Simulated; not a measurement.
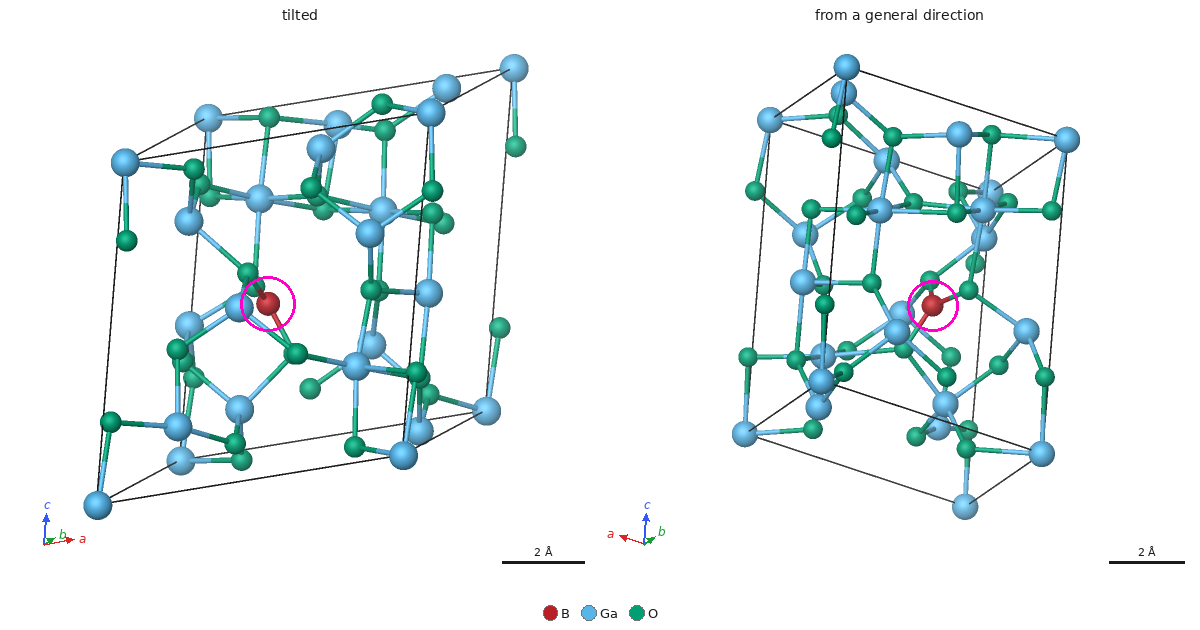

The image is a ball-and-stick drawing of a crystal, viewed slightly off an axis and from a general direction. The outline marks the supercell. The host is Ga2O3, in a cell of 40 sites, and the cell is neutral. A ring marks the defect's site.

What defect is present?

Boron on a gallium site (a substitutional impurity). It is bonded to three O in a trigonal planar arrangement at about 1.4 Å.

The atoms were relaxed in the host's cell with DFT PBE, scalar-relativistic, plane waves, PAW.

Cost: the PBE relaxation behind this (40 atoms in its input) took 2.7 min of wall time on 8 threads of Arm Neoverse V1, with a peak memory of 2 GiB. The machine was shared, and the program was a development build.
